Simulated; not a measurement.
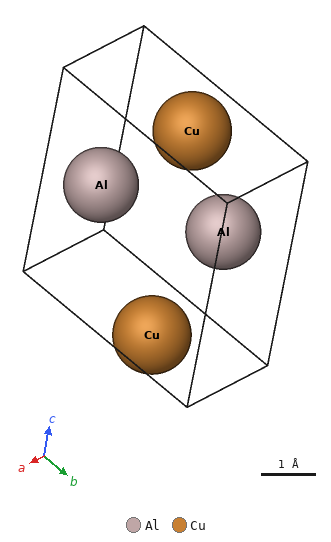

*The structure (spheres-only view of the cell of the calculation, seen slightly off an axis).*

**Run report: Al2Cu, single-point calculation**

System: Al2Cu (3 atoms in the cell).
Method: DFT PBEsol, scalar-relativistic, plane waves, PAW, no spin polarisation.

The structure derives from a Materials Project entry. It belongs to a series of runs on one base structure; here: all Cu atoms moved 0.5 A in one direction. Figures and captions count atoms from 1; the log counts them from 0 in places.

### Input
```yaml
crystal:
  lattice:
    - [-2.0246315486, 2.0246315486, 2.8630136583]
    - [2.0246315486, -2.0246315486, 2.8630136583]
    - [2.0246315486, 2.0246315486, -2.8630136583]
  atoms:
    - { symbol: Al, position: [0.7559516501, 0.2265122641, 0.525642264] }
    - { symbol: Al, position: [0.2559516501, 0.7265122641, 0.525642264] }
    - { symbol: Cu, position: [0.4880966998, 0.5469754718, -0.0512845281] }
basis:
  ecutwfc: 420
kpoints:
  mp_grid: { grid: [12, 12, 12] }
hamiltonian:
  xc: pbesol
scf:
  occupations: { method: gaussian, width: 0.15 }
output:
  forces: true
  stress: true
  eigenvalues: true
```

Machine: 1 thread of Arm Neoverse N1, 24 GiB of memory available, shared host.

Run as:
```bash
dft run input.yaml --threads 1 --pin off --max-ram 2560MiB --backend cpu --events-out ev --progress --plain --runs-dir out
```

### What the program printed
```
Engine: dft, aarch64-unknown-linux-gnu
Pseudopotentials: kind: paw
Pseudopotential: Al, paw, valence charge 3, recommended cutoff 420 eV (normal), Al.paw
Pseudopotential: Cu, paw, valence charge 19, recommended cutoff 420 eV (normal), Cu.paw
Functional definition: PBEsol
  exchange = pbesol_x
  correlation = pbesol_c
Crystal: 3 atoms, lattice volume = 46.943 Å³
Basis set: ecut = 420 eV, 941 PW (Γ), exchange–correlation on 60×60×60 points (8 copies of the dense FFT grid, shifted against one another)
Bands: 17, of which v1, the nominal top of the filled ones, is band 13 counted from 1 (12 counted from 0)
Symmetry: 1 space group operations
Space group: P1 (ITA 1), of the structure as read, at distance tolerance 3.6e-5 Å
k-points: 868 of 1728 (time reversal used)
Non-local potential: Al, projectors of the file, l = 0: 2, l = 1: 2, l = 2: 1
Non-local potential: Cu, projectors of the file, l = 0: 3, l = 1: 2, l = 2: 3, l = 3: 1
PAW form: soft (Blöchl's): semilocal exchange-correlation on the pseudo side does not see the compensation charge
PAW frozen core: Al, regenerated for the run's functional, and the local potential with it (the file was generated under x = pbe(κ = 0.804, μ = 0.2195149727645171), c = pbe(β = 0.06672455060314922))
PAW frozen core: Cu, regenerated for the run's functional, and the local potential with it (the file was generated under x = pbe(κ = 0.804, μ = 0.2195149727645171), c = pbe(β = 0.06672455060314922))
PAW one-centre angular grid: Al, 110 points (default); XC on 64 Gauss nodes
PAW one-centre angular grid: Cu, 590 points (default); XC on 64 Gauss nodes
Initial density: superposition of atomic densities (neutral atoms: chi_scale 0, normalization atom), corrected by the library's trained network
Initial wavefunctions: pseudopotential atomic-orbital guess
Functional: x = pbesol(κ = 0.804, μ = 0.12345679012345678), c = pbesol(β = 0.046)
SCF iter   1: F=—  HF=-7637.263431 eV  |F-HF|=—  |Δ(HF+E_count)|=         —  Δρ=9.81e-3  dr2=2.42e-2  ethr=1.77e-3  ⟨swp⟩=5.1  Hψ=75976  notcnv=0
preconditioner: auto → Kerker (q_TF=auto, 2.456 Å⁻¹)  [metal: Δε(μ)=0.011 eV  Ē_g=8.580 eV  σ=0.150 eV  W_gap=0.04  n_scr=14 (ndim 8)  ℏωp=22.3 eV  f_vac=0.000  D(μ)=1.03/eV (n_scr^D=8)]
SCF iter   2: F=—  HF=-7637.264558 eV  |F-HF|=—  |Δ(HF+E_count)|=   1.13e-3  Δρ=9.16e-3  dr2=2.57e-2  ethr=9.69e-5  ⟨swp⟩=2.0  Hψ=35255  notcnv=0  defer=173
SCF iter   3: F=—  HF=-7637.258544 eV  |F-HF|=—  |Δ(HF+E_count)|=   6.01e-3  Δρ=1.35e-3  dr2=7.25e-4  ethr=9.69e-5  ⟨swp⟩=2.0  Hψ=21096  notcnv=0  defer=173
SCF iter   4: F=—  HF=-7637.258526 eV  |F-HF|=—  |Δ(HF+E_count)|=   1.78e-5  Δρ=5.98e-4  dr2=1.34e-4  ethr=2.90e-6  ⟨swp⟩=2.3  Hψ=21899  notcnv=0  defer=173
SCF iter   5: F=—  HF=-7637.258509 eV  |F-HF|=—  |Δ(HF+E_count)|=   1.78e-5  Δρ=1.61e-4  dr2=1.36e-5  ethr=5.37e-7  ⟨swp⟩=2.2  Hψ=19789  notcnv=0  defer=173
SCF iter   6: F=—  HF=-7637.258515 eV  |F-HF|=—  |Δ(HF+E_count)|=   6.59e-6  Δρ=7.07e-5  dr2=2.75e-6  ethr=5.44e-8  ⟨swp⟩=1.0  Hψ=14590  notcnv=0  defer=173
SCF iter   7: F=—  HF=-7637.258515 eV  |F-HF|=—  |Δ(HF+E_count)|=   4.73e-7  Δρ=2.73e-5  dr2=2.01e-7  ethr=1.10e-8  ⟨swp⟩=2.6  Hψ=21900  notcnv=0  defer=173
SCF iter   8: F=-7637.258515 eV  HF=-7637.258515 eV  |F-HF|=2.15e-9  |Δ(HF+E_count)|=   4.20e-9  Δρ=3.32e-6  dr2=4.72e-9  ethr=4.00e-10  ⟨swp⟩=4.6  Hψ=50404  notcnv=0
SCF 1 converged in 8 iterations: F = -7637.258515 eV  dr2 = 4.72e-9
  greatest PAW one-centre occupation: 1.000 electrons in one spin orbital (limit 2), on the Cu atom at site 2 (counted from 0), in its partial waves of l = 0
```

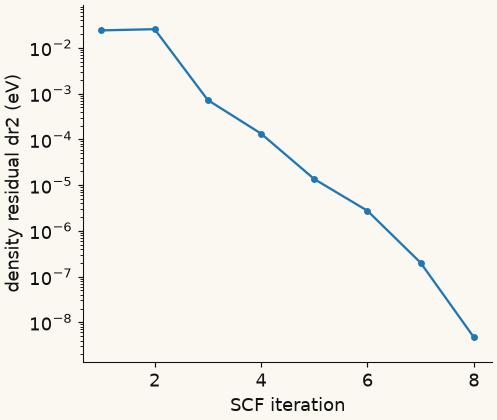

*Convergence of the self-consistent field: density residual dr2 against the SCF iteration.*

The residual falls almost steadily, with no more than small rises.

```
SCF converged after 8 iterations
Free energy (F): -7637.258515 eV
Harris-Foulkes:  -7637.258515 eV  (|F-HF|=2.15e-9)
Internal energy: -7637.246951 eV  (E = F + TS)
E sigma→0 (E₀):  -7637.252733 eV
Entropy (-TS):   -0.011563 eV (-3.854 meV/atom)
Fermi energy:    9.375853 eV
--- Per-component energies (eV) ---
  E_band       = -496.245595
  E_kinetic    = 349.084301
  E_local      = -5916.349644  (includes V_loc(G=0)·N_el)
  E_nonlocal   = 406.504167
  E_hartree    = 2643.889912
  E_xc         = -169.868817
  E_vxc        = -176.374627  (∫ρ·V_xc dr)
  E_paw        = -2530.568436  (= ΣΔE_a)
  E_vpaw       = -446.886545  (= ΣTr[D̂ρ^β])
  E_aug_tail   = 0.000232  (compensation charges beyond the density's cutoff)
  E_ewald      = -2420.183147
  E_core_change = 0.244480  (= ΣΔE_core)
  E_smearing   = -0.011563  (= −TS)
  E_closure    = -0.000000  (closes the sum)
  Σ components = -7637.258515   (vs F -7637.258515, Δ=0.00e0)
--- Forces (eV/Å), atoms counted from 1 ---
  atom   1  Al     0.21171287    -0.22349434     0.97798458
  atom   2  Al    -0.02249664    -3.93201775     2.72715943
  atom   3  Cu    -0.18922066     4.15560943    -3.70523101
  max |Σ_I F_I| component: 9.73e-5 eV/Å
--- Stress (GPa, compression-positive) ---
        5.484311       0.507613       0.480983
        0.507613      17.809122     -10.823983
        0.480983     -10.823985       7.374788
  P = ⅓ Tr σ = 10.2227 GPa (102.227 kbar)
--- Band table (eV; the first three rows and the last of 868) ---
  k-point 0: bands = ["-104.4575", "-62.0698", "-61.9377", "-61.8873", "-0.9476", "4.3558", "4.5642", "4.5839", "4.9794", "5.0526", "11.1338", "11.4627", "11.8784", "12.6725", "13.0843", "13.2661", "14.2708"]
  k-point 1: bands = ["-104.4574", "-62.0698", "-61.9377", "-61.8873", "-0.8223", "4.3605", "4.5548", "4.5879", "4.9609", "5.0581", "10.4624", "10.8247", "11.3640", "12.1928", "13.8970", "14.0986", "14.6170"]
  k-point 2: bands = ["-104.4574", "-62.0698", "-61.9378", "-61.8873", "-0.4481", "4.3442", "4.5262", "4.6388", "4.8988", "5.0802", "9.4605", "9.7276", "10.5848", "11.1015", "12.8076", "15.4689", "15.7400"]
  k-point 867: bands = ["-104.4574", "-62.0699", "-61.9378", "-61.8874", "2.8371", "3.6908", "3.9263", "4.9129", "4.9790", "5.1571", "5.4181", "7.3987", "7.5305", "9.6636", "10.7371", "18.5494", "19.6554"]
```

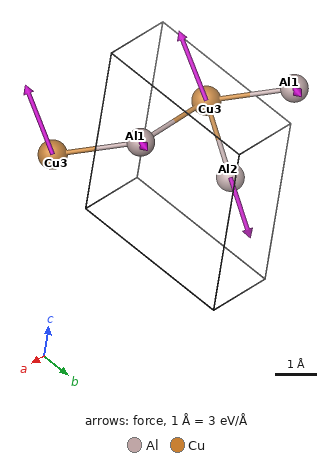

*Forces on the atoms as pink arrows (ball-and-stick view of the cell of the calculation, seen slightly off an axis; bonded neighbours outside the cell are drawn too; atoms are numbered from 1 in the order of the input).*

The largest act on Cu3 (5.57 eV/Å); Al2 (4.79 eV/Å). The geometry is not a stationary point of this energy.

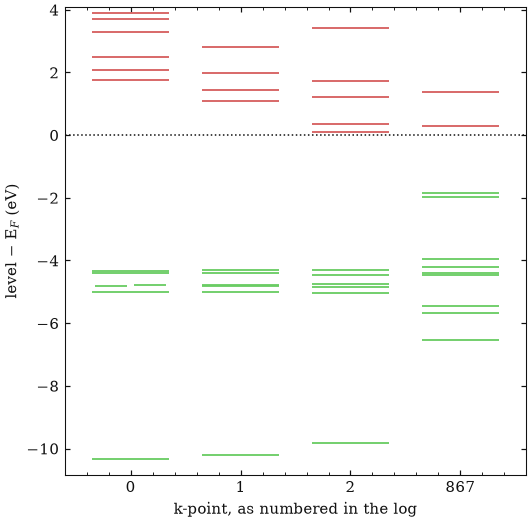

*Kohn–Sham levels near the Fermi level (dotted) at the few k-points that the log prints; levels within 0.02 eV of each other stand side by side.*

The system is metallic on the full mesh.

### Summary

```tsv
quantity	value
outcome	converged
space group (tolerance 0.01 Å)	P1 (1)
electrons treated	25
free energy	−7637.2585 eV
Fermi energy	9.376 eV
gap on the k-point mesh	none (metallic)
pressure	10.22 GPa
largest force (length of the vector)	5.571 eV/Å
wall time	1.8 min
peak memory	0.91 GiB
```
